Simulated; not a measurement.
**AlBr3: single points with varied inputs**

How do the results and run time of AlBr3 respond when the settings are drawn wide?

Computed with an electronic-structure code, Gaussian basis. Level: the settings change from run to run.

**1. The relaxed structure**

An earlier PBE0-D4 in a triple-zeta def2 set relaxation fixed the geometry.

SMILES `[Br][Al]([Br])[Br]`, 4 atoms, charge 0, spin multiplicity 1.

Atoms are counted from 1 here; the program's logs count them from 0.

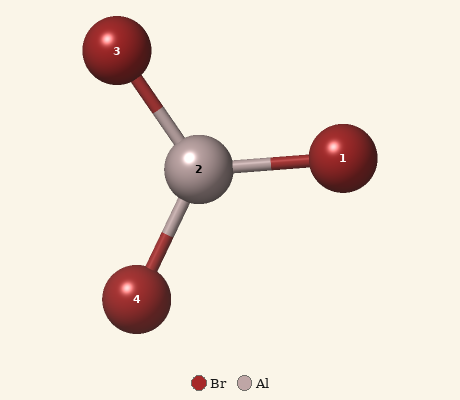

The structure; bromine red, aluminium light grey; atoms are numbered from 1 in the order of the file.

**2. SVWN5/6-31G**

Options: atoms shaken by 0.08 Å, the search for lower states set to full.

Input file in.yaml:

```yaml
crystal:
  periodic: [false, false, false]
  atoms:
    - {symbol: Br, position_ang: [0.818062, 0.464578, 2.064084]}
    - {symbol: Al, position_ang: [0.055988, -0.199483, 0.010672]}
    - {symbol: Br, position_ang: [-0.066185, -2.294674, -0.863982]}
    - {symbol: Br, position_ang: [-0.699703, 1.609276, -1.503927]}
basis:
  gaussian: {orbitals: 6-31G}
hamiltonian: {xc: {name: SVWN5}}
scf: {lower_state_search: full}
output: {forces: true}
```

Launch:

```console
$ dft run in.yaml --threads 4 --pin off --events-out ev --progress --plain --max-ram 10444MiB
```

The program printed:

```text
Functional definition: SVWN5
  name "SVWN5"
  cite "Dirac, Proc. Camb. Phil. Soc. 26, 376 (1930) doi:10.1017/S0305004100016108"
  cite "Slater, Phys. Rev. 81, 385 (1951) doi:10.1103/PhysRev.81.385"
  cite "Vosko, Wilk & Nusair, Can. J. Phys. 58, 1200 (1980) doi:10.1139/p80-159"
  exchange = slater_x
  correlation = vwn5_c
1162 factors; their error is unknown
mean field evaluation 1: about -216390.2026 eV, gradient 2.1e1 eV
mean field evaluation 2: about -216385.3185 eV, gradient 4.1e1 eV
mean field evaluation 4: about -216391.8050 eV, gradient 3.7e0 eV
mean field evaluation 8: about -216391.8149 eV, gradient 3.1e-2 eV
mean field evaluation 16: about -216391.8149 eV, gradient 4.8e-5 eV
mean field -216391.81486136 eV, -7952.2525205148 hartree, gradient 4.8e-5 eV, S^2 0.000000; 0 other end points of the search recorded, 0 dependent functions left out
the calculation of the forces begins
reference -216391.81489502 eV, -7952.2525217519 hartree; 59, 59 occupied and 41, 41 virtual orbitals, 1162 factors
Total energy: -216391.81489502 eV, -7952.2525217519 hartree
Atom 0 at     0.818062     0.464578     2.064084 Å, force     0.011211    -0.132569     0.023313 eV/Å
Atom 1 at     0.055988    -0.199483     0.010672 Å, force    -0.510576     1.474183    -1.036736 eV/Å
Atom 2 at    -0.066185    -2.294674    -0.863982 Å, force     0.038108    -0.238215     0.061777 eV/Å
Atom 3 at    -0.699703     1.609276    -1.503927 Å, force     0.461258    -1.103399     0.951646 eV/Å
Dipole moment:     0.073483    -0.202616     0.165089 e Å
```

Run time: 0.4 s. Hardware: 4 threads of Intel Xeon 6975P-C, shared host.

Largest force 1.873 eV/Å, dipole 1.30 D.

**3. CAM-B3LYP/def2-TZVPD**

Options: atoms shaken by 0.03 Å, finite nuclei, relativity set to none.

Input file in.yaml:

```yaml
crystal:
  periodic: [false, false, false]
  atoms:
    - {symbol: Br, position_ang: [0.817933, 0.466015, 2.035732]}
    - {symbol: Al, position_ang: [0.037248, -0.055040, -0.036971]}
    - {symbol: Br, position_ang: [-0.215188, -2.074159, -0.695553]}
    - {symbol: Br, position_ang: [-0.698660, 1.645441, -1.277552]}
basis:
  gaussian: {orbitals: def2-TZVPD, nuclear_model: gaussian}
hamiltonian: {xc: {name: CAM-B3LYP}, pseudopotentials: {relativity: none}}
```

Launched as before.

The program printed:

```text
Functional definition: CAM-B3LYP
  name "CAM-B3LYP"
  cite "Yanai, Tew & Handy, Chem. Phys. Lett. 393, 51 (2004) doi:10.1016/j.cplett.2004.06.011"
  cite "Iikura, Tsuneda, Yanai & Hirao, J. Chem. Phys. 115, 3540 (2001) doi:10.1063/1.1383587"
  cite "Becke, Phys. Rev. A 38, 3098 (1988) doi:10.1103/PhysRevA.38.3098"
  cite "Lee, Yang & Parr, Phys. Rev. B 37, 785 (1988) doi:10.1103/PhysRevB.37.785"
  cite "Vosko, Wilk & Nusair, Can. J. Phys. 58, 1200 (1980) doi:10.1139/p80-159"
  parameter alpha = 0.19
  parameter beta = 0.46
  parameter omega = 0.33/bohr
  parameter ac = 0.81
  # Exact exchange under (alpha + beta erf(omega r))/r, Becke's under what is left of 1/r.
  exchange = (1 - alpha - beta)*b88_x + beta*b88_x_sr(omega) + alpha*exact_x + beta*exact_x_lr(omega)
  correlation = (1 - ac)*vwn5_c + ac*lyp_c
1641 factors; their error is unknown
327 factors; integrals over basis functions are off by at most 1.6e-4 eV
mean field evaluation 1: about -216749.5376 eV, gradient 1.6e1 eV
mean field evaluation 2: about -216749.8389 eV, gradient 1.3e1 eV
mean field evaluation 4: about -216750.2944 eV, gradient 3.0e-1 eV
mean field evaluation 8: about -216751.0159 eV, gradient 4.6e-1 eV
mean field evaluation 16: about -216751.0160 eV, gradient 4.1e-5 eV
mean field -216751.01599175 eV, -7965.4529185813 hartree, gradient 4.1e-5 eV, S^2 0.000000; 0 other end points of the search recorded, 0 dependent functions left out
reference -216751.01612701 eV, -7965.4529235521 hartree; 59, 59 occupied and 155, 155 virtual orbitals, 1641 factors
Total energy: -216751.01612701 eV, -7965.4529235521 hartree
```

It took 3.1 s on 4 threads of Intel Xeon 6975P-C, shared host; peak memory 0.88 GiB.

**4. B97/pcseg-2**

Set apart from the defaults: a grid of angular degree 23, high accuracy, the search for lower states set to off.

Input file in.yaml:

```yaml
crystal:
  periodic: [false, false, false]
  atoms:
    - {symbol: Br, position_ang: [0.810704, 0.430105, 2.028376]}
    - {symbol: Al, position_ang: [0.013772, -0.015085, -0.004994]}
    - {symbol: Br, position_ang: [-0.132625, -2.125374, -0.707250]}
    - {symbol: Br, position_ang: [-0.636251, 1.650054, -1.336432]}
basis:
  gaussian: {orbitals: pcseg-2, final_grid: {core_spheres: 8, valence_spheres: 7, degree: 23}}
hamiltonian: {xc: {name: B97}}
accuracy: high
scf: {lower_state_search: off}
```

The command is unchanged.

The program printed:

```text
Functional definition: B97
  name "B97"
  cite "Becke, J. Chem. Phys. 107, 8554 (1997) doi:10.1063/1.475007"
  parameter cx = 0.1943
  parameter cx0 = 0.8094
  parameter cx1 = 0.5073
  parameter cx2 = 0.7481
  parameter css0 = 0.1737
  parameter css1 = 2.3487
  parameter css2 = -2.4868
  parameter cos0 = 0.9454
  parameter cos1 = 0.7471
  parameter cos2 = -4.5961
  exchange = spin_sum(e_x_unif_s*poly(b97_u_x, cx0, cx1, cx2)) + cx*exact_x
  correlation = spin_sum(e_c_pw_same_spin*poly(b97_u_same, css0, css1, css2))
      + integral(e_c_pw_opposite_spin*poly(b97_u_opposite, cos0, cos1, cos2))
these checks for a lower state are left out or cut short: stability, starts, cluster_reference, orbital_swaps, neighbouring_geometries, increment
2443 factors; integrals over basis functions are off by at most 4.8e-9 eV
mean field evaluation 1: about -216733.8626 eV, gradient 1.4e1 eV
mean field evaluation 2: about -216734.0749 eV, gradient 1.3e1 eV
mean field evaluation 4: about -216734.4446 eV, gradient 1.0e0 eV
mean field evaluation 8: about -216734.5156 eV, gradient 1.2e-2 eV
mean field evaluation 16: about -216734.5156 eV, gradient 1.3e-6 eV
mean field -216734.51562715 eV, -7964.8465413667 hartree, gradient 8.2e-8 eV, S^2 0.000000; 0 other end points of the search recorded, 0 dependent functions left out
reference -216734.51562931 eV, -7964.8465414460 hartree; 59, 59 occupied and 104, 104 virtual orbitals, 2443 factors
Total energy: -216734.51562931 eV, -7964.8465414460 hartree
Checks for a lower state left out: stability, starts, cluster_reference, orbital_swaps, neighbouring_geometries, increment
```

It took 2.1 s on 4 threads of Intel Xeon 6975P-C, shared host; peak memory 0.66 GiB.

**5. B2PLYP/ANO-RCC-VTZP**

in.yaml: that of step 4 with these lines changed.

```diff
@@ -8,5 +8,4 @@
 basis:
-  gaussian: {orbitals: pcseg-2, final_grid: {core_spheres: 8, valence_spheres: 7, degree: 23}}
-hamiltonian: {xc: {name: B97}}
-accuracy: high
-scf: {lower_state_search: off}
+  gaussian: {orbitals: ANO-RCC-VTZP}
+hamiltonian: {xc: {name: B2PLYP}}
+output: {forces: true}
```

Same command.

The program printed:

```text
Functional definition: B2PLYP
  name "B2PLYP"
  cite "Grimme, J. Chem. Phys. 124, 034108 (2006) doi:10.1063/1.2148954"
  cite "Becke, Phys. Rev. A 38, 3098 (1988) doi:10.1103/PhysRevA.38.3098"
  cite "Lee, Yang & Parr, Phys. Rev. B 37, 785 (1988) doi:10.1103/PhysRevB.37.785"
  parameter a = 0.53
  parameter c = 0.27
  exchange = (1 - a)*b88_x + a*exact_x
  correlation = (1 - c)*lyp_c + c*(mp2_os + mp2_ss)
1176 factors; integrals over basis functions are off by at most 6.0e-4 eV
mean field evaluation 1: about -219332.2280 eV, gradient 1.4e1 eV
mean field evaluation 2: about -219332.3038 eV, gradient 1.4e1 eV
mean field evaluation 4: about -219332.9854 eV, gradient 1.3e0 eV
mean field evaluation 8: about -219332.9939 eV, gradient 1.1e-2 eV
mean field evaluation 16: about -219332.9939 eV, gradient 1.5e-5 eV
mean field -219332.99390682 eV, -8060.3388568328 hartree, gradient 2.6e-6 eV, S^2 0.000000; 0 other end points of the search recorded, 0 dependent functions left out
32 core orbitals not correlated: weight in the atoms' cores, before any rotation towards them, 1.000 or more for the frozen orbitals, at most 0.000 for the correlated occupied ones
reference -219332.99406949 eV, -8060.3388628107 hartree; 27, 27 occupied and 104, 104 virtual orbitals, 1176 factors
second order -23.34648053 eV of doubles, -0.00000000 eV of singles
the calculation of the forces begins
Total energy: -219339.29761923 eV, -8060.5705139910 hartree
Relativity: scalar
Atom 0 at     0.810704     0.430105     2.028376 Å, force     0.009611     0.005433     0.025004 eV/Å
Atom 1 at     0.013772    -0.015085    -0.004994 Å, force     0.000395     0.000080    -0.000406 eV/Å
Atom 2 at    -0.132625    -2.125374    -0.707250 Å, force    -0.001921    -0.025904    -0.008454 eV/Å
Atom 3 at    -0.636251     1.650054    -1.336432 Å, force    -0.008086     0.020391    -0.016144 eV/Å
Dipole moment:    -0.000103    -0.000011     0.000085 e Å
```

Run time: 11 s. Hardware: 4 threads of Intel Xeon 6975P-C, shared host; peak memory 0.67 GiB.

Largest force 0.027 eV/Å, dipole 0.00 D.

**6. revPBE0/aug-cc-pVDZ**

Options: D4 dispersion, high accuracy.

in.yaml: that of step 5 with these lines changed.

```diff
@@ -8,4 +8,5 @@
 basis:
-  gaussian: {orbitals: ANO-RCC-VTZP}
-hamiltonian: {xc: {name: B2PLYP}}
+  gaussian: {orbitals: aug-cc-pVDZ}
+hamiltonian: {xc: {name: revPBE0}, dispersion: d4}
+accuracy: high
 output: {forces: true}
```

The command is unchanged.

The program printed:

```text
Functional definition: revPBE0
  name "revPBE0"
  cite "Zhang & Yang, Phys. Rev. Lett. 80, 890 (1998) doi:10.1103/PhysRevLett.80.890"
  cite "Adamo & Barone, J. Chem. Phys. 110, 6158 (1999) doi:10.1063/1.478522"
  cite "Perdew, Burke & Ernzerhof, Phys. Rev. Lett. 77, 3865 (1996) doi:10.1103/PhysRevLett.77.3865"
  parameter a = 0.25
  parameter kappa = 1.245
  parameter beta = 0.06672455060314922
  exchange = (1 - a)*pbe_x(kappa = kappa, mu = beta*pi^2/3) + a*exact_x
  correlation = pbe_c(beta = beta)
2533 factors; integrals over basis functions are off by at most 4.3e-9 eV
mean field evaluation 1: about -216723.1180 eV, gradient 1.3e1 eV
mean field evaluation 2: about -216723.3333 eV, gradient 1.2e1 eV
mean field evaluation 4: about -216723.6766 eV, gradient 7.6e-1 eV
mean field evaluation 8: about -216723.7658 eV, gradient 4.1e-3 eV
mean field evaluation 16: about -216723.7658 eV, gradient 3.4e-7 eV
mean field -216723.76578337 eV, -7964.4514918944 hartree, gradient 4.6e-8 eV, S^2 0.000000; 0 other end points of the search recorded, 0 dependent functions left out
the calculation of the forces begins
reference -216723.76578813 eV, -7964.4514920691 hartree; 59, 59 occupied and 76, 76 virtual orbitals, 2533 factors
Total energy: -216724.13869905 eV, -7964.4651962926 hartree
Atom 0 at     0.810704     0.430105     2.028376 Å, force     0.141293     0.078997     0.360996 eV/Å
Atom 1 at     0.013772    -0.015085    -0.004994 Å, force     0.000321     0.000083    -0.000341 eV/Å
Atom 2 at    -0.132625    -2.125374    -0.707250 Å, force    -0.026122    -0.374572    -0.124509 eV/Å
Atom 3 at    -0.636251     1.650054    -1.336432 Å, force    -0.115493     0.295492    -0.236146 eV/Å
Dipole moment:    -0.000098    -0.000011     0.000082 e Å
```

It took 6 s on 4 threads of Intel Xeon 6975P-C, shared host; peak memory 0.84 GiB.

Largest force 0.396 eV/Å, dipole 0.00 D.

[end of part 1 of 2]
